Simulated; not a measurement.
**AlBH (quartet): one geometry, many settings at distance Al2–H3 = 1.408 Å**

What do other methods and options give for AlBH (quartet) at this geometry, and how long do they take?

Program: an electronic-structure code, Gaussian basis. Level of theory: the settings change from run to run. These are calculated values, not measurements.

21 further runs of the same task are left out: 2 for a mislabelled method, 16 that didn't finish, 3 set aside as unsound or not needed.

## (1) The system

The geometry derives from a PBE0/def2-TZVP stationary point (not a proven minimum). One bond is set to the value named and the two fragments are kept rigid.

3 atoms, charge 0, spin multiplicity 4.

Atoms are counted from 1 here; the program's logs count them from 0.

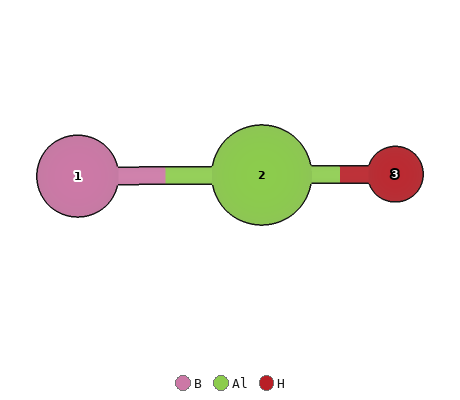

The geometry (boron pink, aluminium green, hydrogen red); atoms are numbered from 1 in the order of the file.

Coordinates:

```xyz
3
AlBH
B     0.0000    0.0000    1.7607
Al    0.0000    0.0000   -0.1763
H     0.0000    0.0000   -1.5843
```

## (2) CCSD on UHF/6-31G

in.yaml reads:

```yaml
crystal:
  periodic: [false, false, false]
  atoms:
    - {symbol: B, position_ang: [0.000000, 0.000000, 1.760667]}
    - {symbol: Al, position_ang: [0.000000, 0.000000, -0.176333]}
    - {symbol: H, position_ang: [0.000000, 0.000000, -1.584333]}
basis:
  gaussian: {orbitals: 6-31G}
magnetization: {spin_polarized: true, initial_magnetization: 3}
correlation: {method: ccsd, electrons: all}
accuracy: high
output: {forces: true}
```

Run with:

```
> dft run in.yaml --threads 1 --pin off --events-out ev --progress --plain --max-ram 2393MiB
```

Log:

```text
Functional definition: HF
  name "HF"
  cite "Fock, Z. Phys. 61, 126 (1930) doi:10.1007/BF01340294"
  parent pbe
  exchange = exact_x
  correlation = 0
518 factors; integrals over basis functions are off by at most 2.9e-9 eV
mean field evaluation 1: about -7263.6630 eV, gradient 6.4e0 eV
mean field evaluation 2: about -7263.6721 eV, gradient 6.4e0 eV
mean field evaluation 4: about -7264.8187 eV, gradient 1.5e0 eV
mean field evaluation 8: about -7264.9101 eV, gradient 8.5e-3 eV
mean field evaluation 16: about -7263.6630 eV, gradient 6.4e0 eV
mean field evaluation 32: about -7262.3033 eV, gradient 6.0e-1 eV
mean field evaluation 64: about -7262.3104 eV, gradient 1.9e-3 eV
mean field -7264.91007552 eV, -266.9805209424 hartree, gradient 1.9e-8 eV, S^2 3.754550; 3 other end points of the search recorded, 0 dependent functions left out
determinant -7264.91007552 eV, -266.9805209424 hartree, with singles and doubles -7267.12459783 eV, -267.0619031362 hartree
determinant -7262.31037578 eV, -266.8849837392 hartree, with singles and doubles -7264.05462511 eV, -266.9490837197 hartree
reference -7264.91007552 eV, -266.9805209424 hartree; 11, 8 occupied and 13, 16 virtual orbitals, 518 factors
second order -1.65494396 eV of doubles, -0.00000000 eV of singles
cycle   1  -2.21449562 eV  change    2.7e-5 eV  update   5.5e-4
cycle   2  -2.21445244 eV  change    4.3e-5 eV  update   3.5e-4
cycle   3  -2.21442639 eV  change    2.6e-5 eV  update   1.3e-4
cycle   4  -2.21444164 eV  change   -1.5e-5 eV  update   7.0e-5
cycle   5  -2.21451404 eV  change   -7.2e-5 eV  update   2.1e-5
cycle   6  -2.21453128 eV  change   -1.7e-5 eV  update   4.2e-6
cycle   7  -2.21453306 eV  change   -1.8e-6 eV  update   1.5e-6
cycle   8  -2.21453215 eV  change    9.1e-7 eV  update   6.0e-7
cycle   9  -2.21453208 eV  change    6.8e-8 eV  update   1.6e-7
cycle  10  -2.21453204 eV  change    4.4e-8 eV  update   6.1e-8
cycle  11  -2.21453209 eV  change   -4.9e-8 eV  update   3.0e-8
cycle  12  -2.21453209 eV  change   5.2e-10 eV  update   1.7e-8
cycle  13  -2.21453195 eV  change    1.3e-7 eV  update   8.9e-8
cycle  14  -2.21453190 eV  change    5.3e-8 eV  update   4.3e-8
cycle  15  -2.21453191 eV  change   -5.7e-9 eV  update   1.4e-8
cycle  16  -2.21453191 eV  change   -3.2e-9 eV  update   6.5e-9
cycle  17  -2.21453191 eV  change    1.8e-9 eV  update   2.6e-9
cycle  18  -2.21453191 eV  change   8.3e-10 eV  update  9.9e-10
the calculation of the forces begins
Total energy: -7267.12460742 eV, -267.0619034889 hartree
Atom 0 at     0.000000     0.000000     1.760667 Å, force     0.000000    -0.000000     0.819558 eV/Å
Atom 1 at     0.000000     0.000000    -0.176333 Å, force    -0.000000     0.000000     2.941292 eV/Å
Atom 2 at     0.000000     0.000000    -1.584333 Å, force     0.000000    -0.000000    -3.760850 eV/Å
Dipole moment:     0.000000    -0.000000    -0.364759 e Å
```

It took 2.4 s on 1 thread of Arm Neoverse V1, shared host.

From the report: ⟨S²⟩ of the determinant 3.755 (pure quartet: 3.75); correlation -2.2145 eV; T1 0.015; largest double amplitude 0.10.

## (3) BCCD(T)/6-31G

in.yaml reads:

```yaml
crystal:
  periodic: [false, false, false]
  atoms:
    - {symbol: B, position_ang: [0.000000, 0.000000, 1.760667]}
    - {symbol: Al, position_ang: [0.000000, 0.000000, -0.176333]}
    - {symbol: H, position_ang: [0.000000, 0.000000, -1.584333]}
basis:
  gaussian: {orbitals: 6-31G, fitting: {mean_field: def2-universal-jkfit}}
magnetization: {spin_polarized: false, initial_magnetization: 3}
hamiltonian: {xc: {name: r2SCAN}}
correlation: {method: bccd_t, electrons: valence}
scf: {lower_state_search: off}
```

Same command.

Log:

```text
Functional definition: r2SCAN
  name "r2SCAN"
  cite "Furness, Kaplan, Ning, Perdew & Sun, J. Phys. Chem. Lett. 11, 8208 (2020) doi:10.1021/acs.jpclett.0c02405"
  cite "Furness, Kaplan, Ning, Perdew & Sun, J. Phys. Chem. Lett. 11, 9248 (2020) doi:10.1021/acs.jpclett.0c03077"
  parent r2scan
  parameter k0 = 0.174
  parameter k1 = 0.065
  parameter a1 = 4.9479
  exchange = r2scan_x(k0 = k0, k1 = k1, a1 = a1)
  correlation = r2scan_c
these checks for a lower state are left out or cut short: stability, starts, cluster_reference, orbital_swaps, neighbouring_geometries, increment
221 factors; integrals over basis functions are off by at most 5.8e-2 eV
mean field evaluation 1: about -7281.2716 eV, gradient 1.0e1 eV
mean field evaluation 2: about -7281.2702 eV, gradient 1.0e1 eV
mean field evaluation 4: about -7281.6312 eV, gradient 5.4e0 eV
mean field evaluation 8: about -7281.8908 eV, gradient 7.3e-2 eV
mean field evaluation 16: about -7281.8909 eV, gradient 2.6e-6 eV
mean field -7281.89088818 eV, -267.6045542977 hartree, gradient 2.6e-6 eV, S^2 3.750000; 0 other end points of the search recorded, 0 dependent functions left out
6 core orbitals not correlated: weight in the atoms' cores, before any rotation towards them, 1.000 or more for the frozen orbitals, at most 0.000 for the correlated occupied ones
reference -7264.64521523 eV, -266.9707875064 hartree; 5, 2 occupied and 13, 16 virtual orbitals, 221 factors
second order -1.70041592 eV of doubles, -0.14327043 eV of singles
cycle   1  -2.15218170 eV  change   -3.1e-1 eV  update   5.6e-2
cycle   2  -2.28758909 eV  change   -1.4e-1 eV  update   2.2e-2
cycle   3  -2.30699354 eV  change   -1.9e-2 eV  update   8.0e-3
cycle   4  -2.30997676 eV  change   -3.0e-3 eV  update   3.7e-3
cycle   5  -2.31174814 eV  change   -1.8e-3 eV  update   1.6e-3
cycle   6  -2.31181639 eV  change   -6.8e-5 eV  update   5.5e-4
cycle   7  -2.31199386 eV  change   -1.8e-4 eV  update   1.7e-4
cycle   8  -2.31201657 eV  change   -2.3e-5 eV  update   5.9e-5
cycle   9  -2.31199704 eV  change    2.0e-5 eV  update   2.0e-5
cycle  10  -2.31200313 eV  change   -6.1e-6 eV  update   7.8e-6
perturbative correction -0.06336008 eV, -0.0023284401 hartree
Total energy: -7267.02057845 eV, -267.0580804944 hartree
Checks for a lower state left out: stability, starts, cluster_reference, orbital_swaps, neighbouring_geometries, increment
```

It took 1.2 s on 1 thread of Arm Neoverse V1, shared host.

From the report: correlation -2.3754 eV; largest double amplitude 0.10.

## (4) CCSD(T) on ROHF/6-31G

in.yaml reads:

```yaml
crystal:
  periodic: [false, false, false]
  atoms:
    - {symbol: B, position_ang: [0.000000, 0.000000, 1.760667]}
    - {symbol: Al, position_ang: [0.000000, 0.000000, -0.176333]}
    - {symbol: H, position_ang: [0.000000, 0.000000, -1.584333]}
basis:
  gaussian: {orbitals: 6-31G}
magnetization: {spin_polarized: false, initial_magnetization: 3}
correlation: {method: ccsd_t, electrons: outside_noble_gas}
scf: {omitted_lower_state_checks: [cluster_reference]}
output: {forces: true}
```

The command is unchanged.

Log:

```text
Functional definition: HF
  name "HF"
  cite "Fock, Z. Phys. 61, 126 (1930) doi:10.1007/BF01340294"
  parent pbe
  exchange = exact_x
  correlation = 0
these checks for a lower state are left out or cut short: cluster_reference
296 factors; integrals over basis functions are off by at most 1.1e-4 eV
mean field evaluation 1: about -7263.3658 eV, gradient 7.3e0 eV
mean field evaluation 2: about -7263.4024 eV, gradient 7.4e0 eV
mean field evaluation 4: about -7264.7620 eV, gradient 1.8e0 eV
mean field evaluation 8: about -7264.8762 eV, gradient 3.8e-1 eV
mean field evaluation 16: about -7264.8807 eV, gradient 2.6e-6 eV
mean field evaluation 32: about -7264.8531 eV, gradient 5.6e-1 eV
mean field -7264.88070426 eV, -266.9794415686 hartree, gradient 2.7e-6 eV, S^2 3.750000; 4 other end points of the search recorded, 0 dependent functions left out
6 core orbitals not correlated: weight in the atoms' cores, before any rotation towards them, 1.000 or more for the frozen orbitals, at most 0.000 for the correlated occupied ones
reference -7264.88070426 eV, -266.9794415686 hartree; 5, 2 occupied and 13, 16 virtual orbitals, 296 factors
second order -1.54077497 eV of doubles, -0.01650354 eV of singles
cycle   1  -1.90416576 eV  change   -3.5e-1 eV  update   6.4e-2
cycle   2  -2.09600918 eV  change   -1.9e-1 eV  update   3.2e-2
cycle   3  -2.11741670 eV  change   -2.1e-2 eV  update   1.2e-2
cycle   4  -2.12140532 eV  change   -4.0e-3 eV  update   4.5e-3
cycle   5  -2.12318243 eV  change   -1.8e-3 eV  update   1.8e-3
cycle   6  -2.12303961 eV  change    1.4e-4 eV  update   5.3e-4
cycle   7  -2.12320821 eV  change   -1.7e-4 eV  update   2.0e-4
cycle   8  -2.12320129 eV  change    6.9e-6 eV  update   9.4e-5
cycle   9  -2.12316508 eV  change    3.6e-5 eV  update   3.9e-5
cycle  10  -2.12318334 eV  change   -1.8e-5 eV  update   1.2e-5
cycle  11  -2.12318646 eV  change   -3.1e-6 eV  update   3.9e-6
cycle  12  -2.12318629 eV  change    1.7e-7 eV  update   1.3e-6
cycle  13  -2.12318540 eV  change    8.9e-7 eV  update   5.2e-7
perturbative correction -0.05943277 eV, -0.0021841138 hartree
the calculation of the forces begins
Total energy: -7267.06332243 eV, -267.0596513069 hartree
Atom 0 at     0.000000     0.000000     1.760667 Å, force     0.000000     0.000000     0.903427 eV/Å
Atom 1 at     0.000000     0.000000    -0.176333 Å, force    -0.000000     0.000000     2.880805 eV/Å
Atom 2 at     0.000000     0.000000    -1.584333 Å, force    -0.000000    -0.000000    -3.784232 eV/Å
Dipole moment:     0.000000    -0.000000    -0.359408 e Å
Checks for a lower state left out: cluster_reference
```

It took 0.54 s on 1 thread of Arm Neoverse V1, shared host.

From the report: correlation -2.1826 eV; T1 0.029; largest double amplitude 0.10.

## (5) CCSD on ROHF/def2-SVPD

in.yaml reads:

```yaml
crystal:
  periodic: [false, false, false]
  atoms:
    - {symbol: B, position_ang: [0.000000, 0.000000, 1.760667]}
    - {symbol: Al, position_ang: [0.000000, 0.000000, -0.176333]}
    - {symbol: H, position_ang: [0.000000, 0.000000, -1.584333]}
basis:
  gaussian: {orbitals: def2-SVPD}
magnetization: {spin_polarized: false, initial_magnetization: 3}
correlation: {method: ccsd, electrons: all}
output: {forces: true}
```

The command is unchanged.

Log:

```text
Functional definition: HF
  name "HF"
  cite "Fock, Z. Phys. 61, 126 (1930) doi:10.1007/BF01340294"
  parent pbe
  exchange = exact_x
  correlation = 0
490 factors; integrals over basis functions are off by at most 1.2e-3 eV
mean field evaluation 1: about -7261.8324 eV, gradient 8.5e0 eV
mean field evaluation 2: about -7261.8438 eV, gradient 8.5e0 eV
mean field evaluation 4: about -7263.2051 eV, gradient 1.7e0 eV
mean field evaluation 8: about -7263.2941 eV, gradient 4.8e-1 eV
mean field evaluation 16: about -7263.2994 eV, gradient 1.0e-6 eV
mean field evaluation 32: about -7260.5294 eV, gradient 9.9e-1 eV
mean field evaluation 64: about -7258.5734 eV, gradient 1.0e1 eV
mean field evaluation 96: about -7259.7317 eV, gradient 1.7e0 eV
mean field evaluation 128: about -7259.8257 eV, gradient 6.0e-4 eV
mean field -7263.29941979 eV, -266.9213304360 hartree, gradient 2.9e-6 eV, S^2 3.750000; 2 other end points of the search recorded, 0 dependent functions left out
determinant -7263.29941979 eV, -266.9213304360 hartree, with singles and doubles -7266.97720552 eV, -267.0564865690 hartree
determinant -7260.54754914 eV, -266.8202010550 hartree, with singles and doubles -7263.99118431 eV, -266.9467523135 hartree
determinant -7259.82572825 eV, -266.7936746265 hartree, with singles and doubles -7263.46048828 eV, -266.9272495939 hartree
reference -7263.29941979 eV, -266.9213304360 hartree; 11, 8 occupied and 41, 44 virtual orbitals, 490 factors
second order -2.97474667 eV of doubles, -0.02017495 eV of singles
cycle   1  -3.66795103 eV  change   -2.0e-1 eV  update   2.1e-2
cycle   2  -3.67997152 eV  change   -1.2e-2 eV  update   7.5e-3
cycle   3  -3.68455003 eV  change   -4.6e-3 eV  update   3.4e-3
cycle   4  -3.68743192 eV  change   -2.9e-3 eV  update   1.8e-3
cycle   5  -3.68825928 eV  change   -8.3e-4 eV  update   7.1e-4
cycle   6  -3.68844720 eV  change   -1.9e-4 eV  update   2.0e-4
cycle   7  -3.68847037 eV  change   -2.3e-5 eV  update   6.1e-5
cycle   8  -3.68846248 eV  change    7.9e-6 eV  update   2.3e-5
cycle   9  -3.68845741 eV  change    5.1e-6 eV  update   1.1e-5
cycle  10  -3.68845730 eV  change    1.1e-7 eV  update   5.0e-6
cycle  11  -3.68845811 eV  change   -8.1e-7 eV  update   2.1e-6
cycle  12  -3.68845835 eV  change   -2.5e-7 eV  update   7.4e-7
the calculation of the forces begins
Total energy: -7266.98787814 eV, -267.0568787802 hartree
Atom 0 at     0.000000     0.000000     1.760667 Å, force     0.000000    -0.000000     0.105946 eV/Å
Atom 1 at     0.000000     0.000000    -0.176333 Å, force    -0.000000     0.000000     3.158084 eV/Å
Atom 2 at     0.000000     0.000000    -1.584333 Å, force     0.000000    -0.000000    -3.264030 eV/Å
Dipole moment:    -0.000000    -0.000000    -0.538537 e Å
```

Run time: 9.5 s. Hardware: 1 thread of Arm Neoverse V1, shared host.

From the report: correlation -3.6885 eV; T1 0.019; largest double amplitude 0.07.

## (6) CISD/x2c-TZVPPall

in.yaml, as its differences from that of step 5:

```diff
@@ -7,5 +7,4 @@
 basis:
-  gaussian: {orbitals: def2-SVPD}
+  gaussian: {orbitals: x2c-TZVPPall, point_charges: [{charge: 0.50, position_ang: [4.302, -0.650, 0.405]}]}
 magnetization: {spin_polarized: false, initial_magnetization: 3}
-correlation: {method: ccsd, electrons: all}
-output: {forces: true}
+correlation: {active_space: {ras: {orbitals: [2, 3, 76], electrons: 7, max_holes: 2, max_particles: 2}, fixed_orbitals: true}}
```

Same command.

Log:

```text
Functional definition: HF
  name "HF"
  cite "Fock, Z. Phys. 61, 126 (1930) doi:10.1007/BF01340294"
  parent pbe
  exchange = exact_x
  correlation = 0
516 factors; integrals over basis functions are off by at most 1.3e-3 eV
mean field evaluation 1: about -7276.7920 eV, gradient 8.9e0 eV
mean field evaluation 2: about -7276.7946 eV, gradient 8.9e0 eV
mean field evaluation 4: about -7278.2006 eV, gradient 2.0e0 eV
mean field evaluation 8: about -7278.3001 eV, gradient 1.9e-1 eV
mean field -7278.30139333 eV, -267.4726427949 hartree, gradient 7.8e-6 eV, S^2 3.750000; 0 other end points of the search recorded, 0 dependent functions left out
reference -7278.30139333 eV, -267.4726427949 hartree; 11, 8 occupied and 76, 79 virtual orbitals, 516 factors
state -7281.98735726 eV, -267.6080994709 hartree
Total energy: -7281.98735726 eV, -267.6080994709 hartree
Relativity: scalar
```

It took 16 s on 1 thread of Arm Neoverse V1, shared host; peak memory 0.46 GiB.

From the report: 324,378 determinants.

## (7) All runs side by side

Where basis and cores are those of an earlier FCI/6-31G run (-7267.0944 eV), and the state is the same kind, the miss against it is given.

```
                                    level         correlated  functions  energy (eV)  from FCI (meV)    time
                        CCSD on UHF/6-31G                all         24   -7267.1246                   2.4 s
       BCCD(T)/6-31G (on r2SCAN orbitals)            valence         24   -7267.0206            73.8   1.2 s
                    CCSD(T) on ROHF/6-31G  outside noble gas         24   -7267.0633            31.1  0.54 s
                   CCSD on ROHF/def2-SVPD                all         52   -7266.9879                   9.5 s
CISD/x2c-TZVPPall (beside a point charge)  outside noble gas         87   -7281.9874                    16 s
```

## (8) Summary of results

```
quantity                                            value
    runs                                                5
quickest                    CCSD(T) on ROHF/6-31G, 0.54 s
 slowest  CISD/x2c-TZVPPall (beside a point charge), 16 s
```

Total energies in different bases, with other cores or another treatment of relativity can't be set against each other. CISD/x2c-TZVPPall (beside a point charge) took 30 times as long as CCSD(T) on ROHF/6-31G; the jobs differ in more than the method. Among the correlated runs with a miss given, it spans +31 to +74 meV. Cores frozen from Kohn-Sham orbitals shift the total energy.
